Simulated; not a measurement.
Single-point calculation of SiC

System: SiC (P6₃mc, 4 atoms in the cell).
Method: DFT r2SCAN, scalar-relativistic, plane waves, PAW, no spin polarisation.

The structure derives from an entry of the Crystallography Open Database. It belongs to a series of runs on one base structure; here: band edges of the strained film's bulk. Figures and captions count atoms from 1; the log counts them from 0 in places.

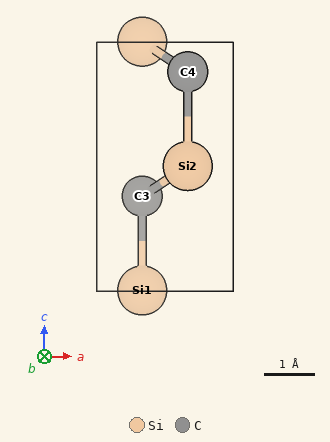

Figure 1. The input geometry (ball-and-stick view of the cell of the calculation, along the b axis; atoms are numbered from 1 in the order of the input). An atom can appear more than once, as a periodic image. Near neighbours in the periodic cell (some may lie outside the picture): Si has 4 C at 1.90 to 1.94 Å; C has 4 Si at 1.90 to 1.94 Å.

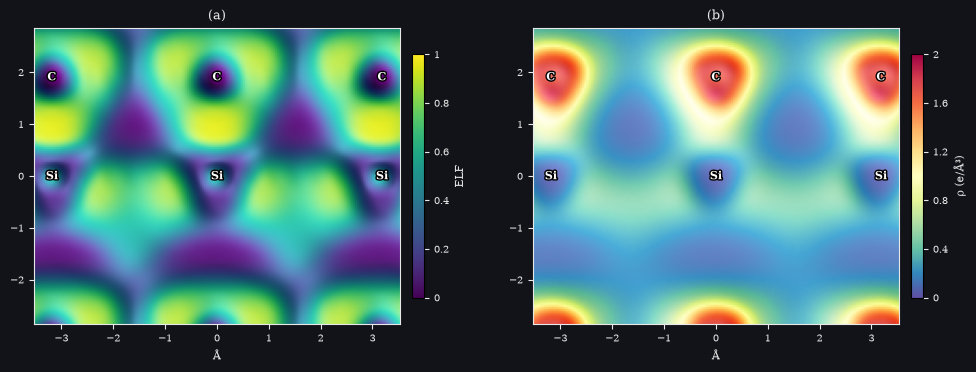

Figure 2. (a) electron localisation function; (b) valence pseudo-density on the (010) plane of the conventional cell. Away from the nuclei the density in this plane falls to 0.08 e/Å³ at its lowest. In a PAW calculation such maps are meaningful between the atoms, not at the nuclei.

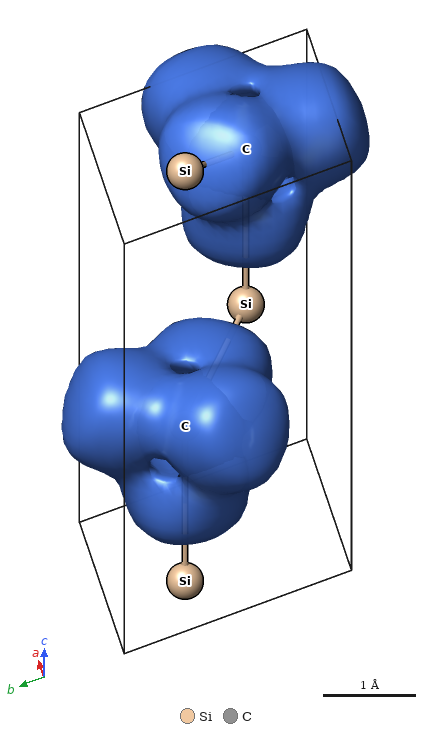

Figure 3. Isosurface of the electron localisation function at 0.7 (blue), seen at an oblique angle. Only the valence region is drawn (cores and ρ < 0.01 e/Å³ removed). Sticks mark near contacts. The outline is the cell set on symmetry axes. Profiles from the grid: Si–C (1.90 Å): the ELF peaks at about 0.95 between the atoms, which marks a shared electron pair.

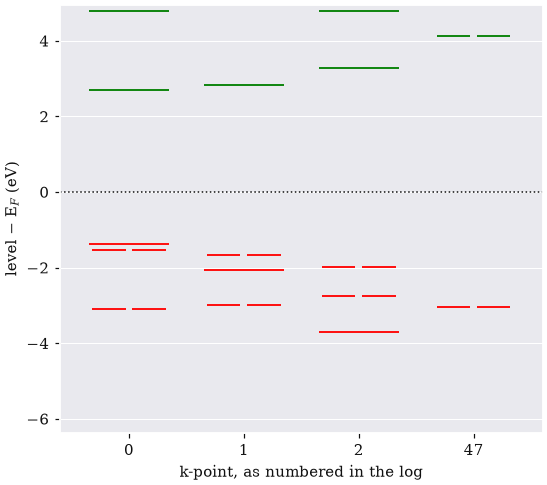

Figure 4. Kohn–Sham levels near the Fermi level (dotted) at the few k-points that the log prints; levels within 0.02 eV of each other stand side by side. Among these points the highest filled and lowest empty levels are 4.06 eV apart; the gap on the full mesh, 2.74 eV, has an edge at a point that isn't printed.

The input that produced these results follows, with the program's output.

The input
```yaml
crystal:
  lattice:
    - [3.1830984305, 0.0, 0.0]
    - [-1.5915492152, 2.7566441035, 0.0]
    - [0.0, 0.0, 5.0208091531]
  atoms:
    - { symbol: Si, position: [0.3333333333, 0.6666666667, 0.0029616887] }
    - { symbol: Si, position: [0.6666666667, 0.3333333333, 0.5029616887] }
    - { symbol: C, position: [0.3333333333, 0.6666666667, 0.3820383113] }
    - { symbol: C, position: [0.6666666667, 0.3333333333, 0.8820383113] }
basis:
  ecutwfc: 500
kpoints:
  mp_grid: { grid: [9, 9, 6] }
  band_path: { path: [VBM, CBM], npoints: 2 }
hamiltonian:
  xc: r2scan
scf:
  occupations: { method: gaussian, width: 0.02 }
output:
  forces: true
  stress: true
  eigenvalues: true
  write_density: true
  write_potential: true
  elf: true
  volumetric_format: npy
```

Command:
```bash
dft run input.yaml --threads 2 --pin off --max-ram 5120MiB --backend cpu --events-out ev --progress --plain --runs-dir out
```

Output
```
Engine: dft, aarch64-unknown-linux-gnu
Pseudopotentials: kind: paw
Pseudopotential: Si, paw, valence charge 4, recommended cutoff 500 eV (meta_gga), Si.paw
Pseudopotential: C, paw, valence charge 4, recommended cutoff 500 eV (meta_gga), C.paw
Functional definition: r2SCAN
  parameter k0 = 0.174
  parameter k1 = 0.065
  parameter a1 = 4.9479
  exchange = r2scan_x(k0 = k0, k1 = k1, a1 = a1)
  correlation = r2scan_c
Crystal: 4 atoms, lattice volume = 44.056 Å³
Basis set: ecut = 500 eV, 1093 PW (Γ), exchange–correlation on 96×96×160 points (64 copies of the dense FFT grid, shifted against one another)
Bands: 12, of which v1, the nominal top of the filled ones, is band 8 counted from 1 (7 counted from 0)
Symmetry: 12 space group operations
Space group: P63mc (ITA 186), of the structure as read, at distance tolerance 3.5e-5 Å
k-points: 48 of 486 (time reversal used)
Non-local potential: Si, projectors of the file, l = 0: 2, l = 1: 2, l = 2: 2
Non-local potential: C, projectors of the file, l = 0: 2, l = 1: 2, l = 2: 1
PAW form: soft (Blöchl's): semilocal exchange-correlation on the pseudo side does not see the compensation charge
PAW frozen core: Si, regenerated for the run's functional (the file was generated under x = pbe(κ = 0.804, μ = 0.2195149727645171), c = pbe(β = 0.06672455060314922))
PAW frozen core: C, regenerated for the run's functional (the file was generated under x = pbe(κ = 0.804, μ = 0.2195149727645171), c = pbe(β = 0.06672455060314922))
PAW one-centre angular grid: Si, 302 points (default); XC on 160 Gauss nodes
PAW one-centre angular grid: C, 302 points (default); XC on 239 of its mesh's 2573 points in the sphere
Initial density: superposition of atomic densities (neutral atoms: chi_scale 0, normalization atom), corrected by the library's trained network
Initial wavefunctions: pseudopotential atomic-orbital guess
Functional: x = r2scan, c = r2scan; τ floored in thin density (d = 2e-4 eV/Å³)
SCF iter   1: F=—  HF=-1782.389811 eV  |F-HF|=—  |Δ(HF+E_count)|=         —  Δρ=5.83e-3  dr2=9.52e-3  dr2_τ=3.25e-1  ethr=1.77e-3  ⟨swp⟩=6.0  Hψ=3996  notcnv=0
preconditioner: auto → none  [insulator: Δε(μ)=2.682 eV  Ē_g=12.272 eV  σ=0.020 eV  W_gap=1.00  n_scr=8 (ndim 8)  ℏωp=22.4 eV  f_vac=0.000  D(μ)=0.00/eV (n_scr^D=0)  ε∞_Penn≈4.3]
SCF iter   2: F=—  HF=-1782.467088 eV  |F-HF|=—  |Δ(HF+E_count)|=   7.73e-2  Δρ=3.87e-3  dr2=3.67e-3  dr2_τ=6.16e-5  ethr=5.95e-5  ⟨swp⟩=2.9  Hψ=1674  notcnv=0
SCF iter   3: F=—  HF=-1782.466933 eV  |F-HF|=—  |Δ(HF+E_count)|=   1.55e-4  Δρ=1.29e-3  dr2=7.31e-4  dr2_τ=1.14e-5  ethr=2.30e-5  ⟨swp⟩=2.0  Hψ=1127  notcnv=0
SCF iter   4: F=—  HF=-1782.466926 eV  |F-HF|=—  |Δ(HF+E_count)|=   7.18e-6  Δρ=2.75e-4  dr2=2.21e-5  dr2_τ=5.74e-6  ethr=4.57e-6  ⟨swp⟩=2.0  Hψ=973  notcnv=0
SCF iter   5: F=—  HF=-1782.466921 eV  |F-HF|=—  |Δ(HF+E_count)|=   5.43e-6  Δρ=6.95e-5  dr2=1.07e-6  dr2_τ=4.57e-8  ethr=1.38e-7  ⟨swp⟩=2.0  Hψ=884  notcnv=0
SCF iter   6: F=-1782.466921 eV  HF=-1782.466921 eV  |F-HF|=2.00e-8  |Δ(HF+E_count)|=   5.06e-7  Δρ=1.88e-5  dr2=9.18e-8  dr2_τ=1.35e-9  ethr=6.25e-10  ⟨swp⟩=6.6  Hψ=3695  notcnv=0
SCF 1 converged in 6 iterations: F = -1782.466921 eV  dr2 = 9.18e-8
  greatest PAW one-centre occupation: 0.651 electrons in one spin orbital (limit 2), on the C atom at site 3 (counted from 0), in its partial waves of l = 0
NSCF: frozen V_eff on 28 k-points
NSCF: frozen V_eff on 28 k-points
NSCF: frozen V_eff on 28 k-points
NSCF: frozen V_eff on 28 k-points
NSCF: frozen V_eff on 10 k-points
NSCF: frozen V_eff on 12 k-points
NSCF: frozen V_eff on 8 k-points
NSCF: frozen V_eff on 8 k-points
NSCF: frozen V_eff on 8 k-points
NSCF: frozen V_eff on 5 k-points
NSCF: frozen V_eff on 3 k-points
SCF converged after 6 iterations
Free energy (F): -1782.466921 eV
Harris-Foulkes:  -1782.466921 eV  (|F-HF|=2.00e-8)
Internal energy: -1782.466921 eV  (E = F + TS)
E sigma→0 (E₀):  -1782.466921 eV
Fermi energy:    10.213147 eV
--- Per-component energies (eV) ---
  E_band       = 41.501974
  E_kinetic    = 265.483492
  E_local      = -217.062184  (includes V_loc(G=0)·N_el)
  E_nonlocal   = 99.083481
  E_hartree    = 67.385987
  E_xc         = -200.445547
  E_vxc        = -234.178824  (∫ρ·V_xc dr)
  E_paw        = -1239.985863  (= ΣΔE_a)
  E_vpaw       = -17.635487  (= ΣTr[D̂ρ^β])
  E_aug_tail   = 0.000016  (compensation charges beyond the density's cutoff)
  E_vtau       = 11.037683  (kinetic-family band-sum trace: ∫τ·v_τ [+ j·A + Jᵃ·Aᵃ] dr)
  E_ewald      = -556.723889
  E_core_change = -0.202413  (= ΣΔE_core)
  E_smearing   = -0.000000  (= −TS)
  E_closure    = -0.000000  (closes the sum)
  Σ components = -1782.466921   (vs F -1782.466921, Δ=0.00e0)
--- Forces (eV/Å), atoms counted from 1 ---
  atom   1  Si     0.00000000    -0.00000000     0.00012242
  atom   2  Si    -0.00000000     0.00000000     0.00012242
  atom   3  C      0.00000000    -0.00000000    -0.00013299
  atom   4  C     -0.00000000     0.00000000    -0.00013299
  max |Σ_I F_I| component: 2.12e-5 eV/Å
--- Stress (GPa, compression-positive) ---
      -19.013335      -0.000000       0.000000
        0.000000     -19.013335       0.000000
        0.000000       0.000000      -0.001508
  P = ⅓ Tr σ = -12.6761 GPa (-126.761 kbar)
--- Band table (eV; the first three rows and the last of 48) ---
  k-point 0: bands = ["-7.1118", "-3.4161", "0.2165", "7.1225", "7.1225", "8.6718", "8.6718", "8.8447", "12.9023", "15.0049", "15.2198", "15.2198"]
  k-point 1: bands = ["-6.9692", "-3.9645", "0.9890", "7.2100", "7.2100", "8.1390", "8.5481", "8.5481", "13.0483", "15.2720", "15.2720", "15.2995"]
  k-point 2: bands = ["-6.5462", "-4.9524", "2.6311", "6.5080", "7.4589", "7.4589", "8.2271", "8.2271", "13.4807", "15.0016", "15.5012", "15.5012"]
  k-point 47: bands = ["-2.6289", "-2.6289", "0.8485", "0.8485", "3.2540", "3.2540", "7.1795", "7.1795", "14.3374", "14.3374", "15.5182", "15.5182"]
```

Results in brief

```json
{"quantity": "outcome", "value": "converged"}
{"quantity": "space group (tolerance 0.01 Å)", "value": "P6₃mc (186)"}
{"quantity": "electrons treated", "value": "16"}
{"quantity": "free energy", "value": "−1782.4669 eV"}
{"quantity": "Fermi energy", "value": "10.213 eV"}
{"quantity": "gap on the k-point mesh", "value": "2.74 eV"}
{"quantity": "gap on the band path", "value": "2.67 eV"}
{"quantity": "pressure", "value": "−12.68 GPa"}
{"quantity": "largest force (length of the vector)", "value": "under 0.001 eV/Å"}
{"quantity": "hardware", "value": "2 threads of Arm Neoverse V2, 24 GiB of memory available, shared host"}
{"quantity": "wall time", "value": "6.8 s (CPU time 13 s)"}
{"quantity": "peak memory", "value": "0.42 GiB"}
```
